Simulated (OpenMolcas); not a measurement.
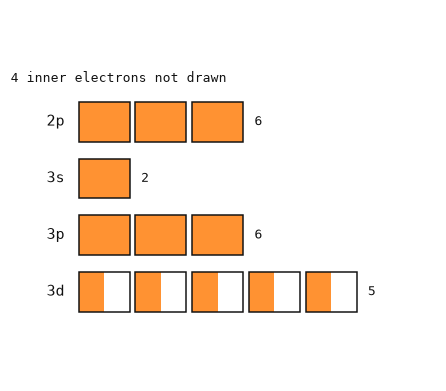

The outer shells of the leading configuration of the lowest level: a box for each of the 2l + 1 orbitals, shaded by the share of the shell that is filled, with the electron count at the right.

**Multiconfigurational calculation: Fe³⁺ (part 1 of 2)**

System: Fe³⁺, among 2 point charges of −2.5 e at 1.95 Å, linear (D∞h), whose field is part of the energies.
Method: state-averaged CASSCF, active space 5 electrons in the shell 3d, basis ANO-RCC-VDZP, DKH2 scalar Hamiltonian, spin-orbit coupling by RASSI with atomic mean-field integrals (OpenMolcas).

### Input
```
&GATEWAY
Coord
1

Fe 0.0 0.0 0.0
Basis=ANO-RCC-VDZP
Group=XYZ
NoMove
AngMom=0.0 0.0 0.0
AMFI
XField
1 Angstrom 0
0.000000 0.000000 1.950000 -2.500000
&SEWARD
&RASSCF
FileOrb=start.orb
Symmetry=1
Spin=6
nActEl=5 0 0
Inactive=3 6
Ras2=5 0
CIRoot=1 1 1
SDav=1
CIMx=300
Iter=120 100
PrWF=0.3
OrbListing=Nothing
MaxOrb=0
>>> COPY $Project.JobIph JOB001
&RASSCF
FileOrb=start.orb
Symmetry=1
Spin=4
nActEl=5 0 0
Inactive=3 6
Ras2=5 0
CIRoot=24 24 1
SDav=24
CIMx=300
Iter=120 100
PrWF=0.3
OrbListing=Nothing
MaxOrb=0
>>> COPY $Project.JobIph JOB002
&RASSCF
FileOrb=start.orb
Symmetry=1
Spin=2
nActEl=5 0 0
Inactive=3 6
Ras2=5 0
CIRoot=75 75 1
SDav=75
CIMx=300
Iter=120 100
PrWF=0.3
OrbListing=Nothing
MaxOrb=0
>>> COPY $Project.JobIph JOB003
&RASSI
NrOfJobIphs=3 1 24 75
1
1 2 3 4 5 6 7 8 9 10 11 12 13 14 15 16 17 18 19 20 21 22 23 24
1 2 3 4 5 6 7 8 9 10 11 12 13 14 15 16 17 18 19 20 21 22 23 24 25 26 27
28 29 30 31 32 33 34 35 36 37 38 39 40 41 42 43 44 45 46 47 48 49 50 51
52 53 54 55 56 57 58 59 60 61 62 63 64 65 66 67 68 69 70 71 72 73 74 75
IphNames
JOB001
JOB002
JOB003
EJob
SpinOrbit
DIPRint=1.0
SOCoupling=1000.0
Subsets=2
Property=9
'ANGMOM' 1 'ANGMOM' 2 'ANGMOM' 3 'MLTPL  1' 1 'MLTPL  1' 2 'MLTPL  1' 3
'AMFI' 1 'AMFI' 2 'AMFI' 3
SOProperty=3
'ANGMOM' 1 'ANGMOM' 2 'ANGMOM' 3
```

The file start.orb holds starting orbitals from an earlier step. A driver script formed the levels outside the program, from RASSI's spin-orbit matrix and the active-space energies, averaged over the components of each term or state.

Hardware: 1 thread of Arm Neoverse V1, 24 GiB of memory available, shared host.

Run as:
```bash
OMP_NUM_THREADS=1 MOLCAS_MEM=1689 MOLCAS_PROJECT=a pymolcas a.inp > a.log  # once for each step of the input, in one work folder
```

### The program's output (extracts)
```
--- SEWARD ---
Basis set label: FE.ANO-RCC...5S4P2D1F.

      Electronic valence basis set:
      ------------------
      Associated Effective Charge  26.000000 au
      Associated Actual Charge     26.000000 au
      Nuclear Model: Point charge

      Shell  nPrim  nBasis  Cartesian Spherical Contaminant
         s      21       5        X
         p      15       4        X
         d      10       2                 X
         f       6       1                 X
                  Relativistic Douglas-Kroll-Hess integrals:
                    - DKH order of Hamiltonian: 2
                    - DKH order of Properties : 0
                  Atomic mean-field integrals
--- RASSCF ---
Wave function specifications:
      -----------------------------

      Number of closed shell electrons          18
      Number of electrons in active shells       5
      Max number of holes in RAS1 space          0
      Max nr of electrons in RAS3 space          0
      Number of inactive orbitals                9
      Number of active orbitals                  5
      Number of secondary orbitals              20
      Spin quantum number                      2.5
      State symmetry                             1
Orbital specifications:
      -----------------------

      Symmetry species                           1   2
                                                ag  au
      Frozen orbitals                            0   0
      Inactive orbitals                          3   6
      Active orbitals                            5   0
      RAS1 orbitals                              0   0
      RAS2 orbitals                              5   0
      RAS3 orbitals                              0   0
      Secondary orbitals                         7  13
      Deleted orbitals                           0   0
      Number of basis functions                 15  19
      Number of CSFs                             1
      Number of root(s) required                 1
      Iter CI   SX   CI       RASSCF       Energy    max ROT     max BLB   max BLB  Level Ln srch  Step   QN
          iter iter root      energy       change     param      element    value   shift minimum  type update
 Nr of preliminary CI iterations:   1
      Total energies have been shifted. Add                -1000.00 au
        1   1    7    1  -273.26399760    0.00E+00  -2.00E-01*   6  13 1  4.36E-01*  0.00   0.00    SX    NO
        2   1    7    1  -273.52391783   -2.60E-01*  6.91E-02    5  11 2  2.82E-01*  0.12   0.00    SX    NO
        3   1    7    1  -273.55005186   -2.61E-02* -4.73E-02    6  12 2 -1.08E-01*  0.00   0.00    SX    NO
        4   1    7    1  -273.55645452   -6.40E-03*  4.09E-02    5  11 2  7.56E-02*  0.05   0.00    SX    NO
        5   1    6    1  -273.55905109   -2.60E-03*  1.56E-02    6  12 2 -4.95E-02*  0.00   0.59    LS   YES
        6   1    6    1  -273.56142469   -2.37E-03*  5.29E-03    6   9 1 -2.60E-03*  0.00   1.06    QN   YES
        7   1    5    1  -273.56143864   -1.39E-05*  1.59E-03    6  10 1  1.44E-03*  0.00   0.70    QN   YES
        8   1    5    1  -273.56144268   -4.05E-06* -1.99E-04    4  10 2  2.07E-04*  0.00   0.93    QN   YES
        9   1    4    1  -273.56144275   -6.53E-08*  4.07E-05    6  12 2 -2.26E-05   0.00   0.88    QN   YES
       10   1    4    1  -273.56144275   -1.72E-09   2.75E-06    6   9 1  1.83E-06   0.00   0.97    QN   YES
      Convergence after 10 iterations
       11   1    4    1  -273.56144275   -1.02E-11   2.75E-06    5  11 2  4.41E-07   0.00   0.97    QN   YES
      Natural orbitals and occupation numbers for root  1
      sym 1:   1.000000   1.000000   1.000000   1.000000   1.000000
::    RASSCF root number  1 Total energy:  -1273.56144275
--- RASSCF ---
Wave function specifications:
      -----------------------------

      Number of closed shell electrons          18
      Number of electrons in active shells       5
      Max number of holes in RAS1 space          0
      Max nr of electrons in RAS3 space          0
      Number of inactive orbitals                9
      Number of active orbitals                  5
      Number of secondary orbitals              20
      Spin quantum number                      1.5
      State symmetry                             1
Orbital specifications:
      -----------------------

      Symmetry species                           1   2
                                                ag  au
      Frozen orbitals                            0   0
      Inactive orbitals                          3   6
      Active orbitals                            5   0
      RAS1 orbitals                              0   0
      RAS2 orbitals                              5   0
      RAS3 orbitals                              0   0
      Secondary orbitals                         7  13
      Deleted orbitals                           0   0
      Number of basis functions                 15  19
      Number of CSFs                            24
      Number of root(s) required                24
      Iter CI   SX   CI       RASSCF       Energy    max ROT     max BLB   max BLB  Level Ln srch  Step   QN
          iter iter root      energy       change     param      element    value   shift minimum  type update
 Nr of preliminary CI iterations:   1
      Total energies have been shifted. Add                -1000.00 au
        1   1    6    0  -273.34578674    0.00E+00  -2.01E-02    7  14 1 -2.41E-02*  0.00   0.00    SX    NO
        2   1    6    0  -273.34686402   -1.08E-03*  1.21E-02    6  12 2 -2.73E-02*  0.00   0.00    SX    NO
        3   1    6    0  -273.34712709   -2.63E-04*  9.30E-03    6  12 2  1.60E-02*  0.00   0.00    SX    NO
        4   1    6    0  -273.34724796   -1.21E-04*  7.01E-03    6  12 2 -1.18E-02*  0.00   0.00    SX    NO
        5   1    6    0  -273.34731263   -6.47E-05*  2.89E-03    6  12 2  8.37E-03*  0.00   0.58    LS   YES
        6   1    5    0  -273.34737928   -6.67E-05* -1.09E-04    5  10 2  8.52E-05   0.00   1.01    QN   YES
        7   1    4    0  -273.34737930   -1.21E-08* -2.95E-05    6  10 1 -2.49E-05   0.00   0.83    QN   YES
        8   1    3    0  -273.34737930   -1.04E-09   2.56E-06    5  10 2 -4.98E-06   0.00   0.89    QN   YES
      Convergence after  8 iterations
        9   1    3    0  -273.34737930   -2.84E-11   2.56E-06    6  12 2  3.91E-07   0.00   0.89    QN   YES
      Natural orbitals and occupation numbers for root  1
      sym 1:   1.000000   1.647691   0.352309   1.000000   1.000000
      Natural orbitals and occupation numbers for root  2
      sym 1:   1.647691   1.000000   0.352309   1.000000   1.000000
      Natural orbitals and occupation numbers for root  3
      sym 1:   1.316341   1.316341   1.000000   0.683659   0.683659
::    RASSCF root number  1 Total energy:  -1273.41203598
::    RASSCF root number  2 Total energy:  -1273.41203598
::    RASSCF root number  3 Total energy:  -1273.40922856
::    RASSCF root number  4 Total energy:  -1273.40922856
::    RASSCF root number  5 Total energy:  -1273.39770073
::    RASSCF root number  6 Total energy:  -1273.39770073
::    RASSCF root number  7 Total energy:  -1273.39521522
::    RASSCF root number  8 Total energy:  -1273.39521522
::    RASSCF root number  9 Total energy:  -1273.39490981
::    RASSCF root number 10 Total energy:  -1273.39490981
::    RASSCF root number 11 Total energy:  -1273.39067877
::    RASSCF root number 12 Total energy:  -1273.36881034
::    RASSCF root number 13 Total energy:  -1273.36443260
::    RASSCF root number 14 Total energy:  -1273.36443260
::    RASSCF root number 15 Total energy:  -1273.35509189
::    RASSCF root number 16 Total energy:  -1273.33089449
::    RASSCF root number 17 Total energy:  -1273.33089449
::    RASSCF root number 18 Total energy:  -1273.27677403
::    RASSCF root number 19 Total energy:  -1273.26288637
::    RASSCF root number 20 Total energy:  -1273.26288637
::    RASSCF root number 21 Total energy:  -1273.26279651
::    RASSCF root number 22 Total energy:  -1273.26279651
::    RASSCF root number 23 Total energy:  -1273.24277377
::    RASSCF root number 24 Total energy:  -1273.24277377
--- RASSCF ---
Wave function specifications:
      -----------------------------

      Number of closed shell electrons          18
      Number of electrons in active shells       5
      Max number of holes in RAS1 space          0
      Max nr of electrons in RAS3 space          0
      Number of inactive orbitals                9
      Number of active orbitals                  5
      Number of secondary orbitals              20
      Spin quantum number                      0.5
      State symmetry                             1
Orbital specifications:
      -----------------------

      Symmetry species                           1   2
                                                ag  au
      Frozen orbitals                            0   0
      Inactive orbitals                          3   6
      Active orbitals                            5   0
      RAS1 orbitals                              0   0
      RAS2 orbitals                              5   0
      RAS3 orbitals                              0   0
      Secondary orbitals                         7  13
      Deleted orbitals                           0   0
      Number of basis functions                 15  19
      Number of CSFs                            75
      Number of root(s) required                75
      Iter CI   SX   CI       RASSCF       Energy    max ROT     max BLB   max BLB  Level Ln srch  Step   QN
          iter iter root      energy       change     param      element    value   shift minimum  type update
 Nr of preliminary CI iterations:   1
      Total energies have been shifted. Add                -1000.00 au
        1   1    7    0  -273.21990428    0.00E+00  -1.21E-02    6  13 1 -1.41E-02*  0.00   0.00    SX    NO
        2   1    7    0  -273.22030503   -4.01E-04*  5.98E-03    6  12 2 -1.66E-02*  0.00   0.00    SX    NO
        3   1    7    0  -273.22039924   -9.42E-05*  4.68E-03    6  12 2  9.58E-03*  0.00   0.00    SX    NO
        4   1    6    0  -273.22044333   -4.41E-05*  3.34E-03    6  12 2 -7.08E-03*  0.00   0.00    SX    NO
        5   1    6    0  -273.22046603   -2.27E-05*  1.38E-03    6  12 2  4.99E-03*  0.00   0.59    LS   YES
        6   1    4    0  -273.22048885   -2.28E-05* -1.10E-05    4  11 2  2.14E-05   0.00   1.01    QN   YES
        7   1    3    0  -273.22048885   -1.03E-09   2.27E-06    6  10 1 -1.44E-06   0.00   1.00    QN   YES
      Convergence after  7 iterations
        8   1    3    0  -273.22048885   -3.41E-12   2.27E-06    6  10 1  5.08E-07   0.00   1.00    QN   YES
      Natural orbitals and occupation numbers for root  1
      sym 1:   1.219552   1.000000   0.560897   1.000000   1.219552
      Natural orbitals and occupation numbers for root  2
      sym 1:   1.219552   1.000000   0.560897   1.000000   1.219552
      Natural orbitals and occupation numbers for root  3
      sym 1:   1.245522   0.832487   0.843982   0.832487   1.245522
::    RASSCF root number  1 Total energy:  -1273.33260347
::    RASSCF root number  2 Total energy:  -1273.33260347
::    RASSCF root number  3 Total energy:  -1273.33217877
::    RASSCF root number  4 Total energy:  -1273.33159586
::    RASSCF root number  5 Total energy:  -1273.33159586
::    RASSCF root number  6 Total energy:  -1273.33003510
::    RASSCF root number  7 Total energy:  -1273.33003510
::    RASSCF root number  8 Total energy:  -1273.32979234
::    RASSCF root number  9 Total energy:  -1273.32979234
::    RASSCF root number 10 Total energy:  -1273.32779582
::    RASSCF root number 11 Total energy:  -1273.32779582
::    RASSCF root number 12 Total energy:  -1273.32119422
::    RASSCF root number 13 Total energy:  -1273.32119422
::    RASSCF root number 14 Total energy:  -1273.30881312
::    RASSCF root number 15 Total energy:  -1273.30881312
::    RASSCF root number 16 Total energy:  -1273.30681003
::    RASSCF root number 17 Total energy:  -1273.30681003
::    RASSCF root number 18 Total energy:  -1273.30654543
::    RASSCF root number 19 Total energy:  -1273.30603949
::    RASSCF root number 20 Total energy:  -1273.30603949
::    RASSCF root number 21 Total energy:  -1273.29867351
::    RASSCF root number 22 Total energy:  -1273.29867351
::    RASSCF root number 23 Total energy:  -1273.29763847
::    RASSCF root number 24 Total energy:  -1273.29725463
::    RASSCF root number 25 Total energy:  -1273.29725463
::    RASSCF root number 26 Total energy:  -1273.29474855
::    RASSCF root number 27 Total energy:  -1273.29474855
::    RASSCF root number 28 Total energy:  -1273.29448955
::    RASSCF root number 29 Total energy:  -1273.29448955
::    RASSCF root number 30 Total energy:  -1273.28102683
```

(Continued in part 2.) Outcome of the run: converged.

Run time: the OpenMolcas run behind this took 24 s of wall time on one thread of Arm Neoverse V1. The machine was shared, so the time is rough.
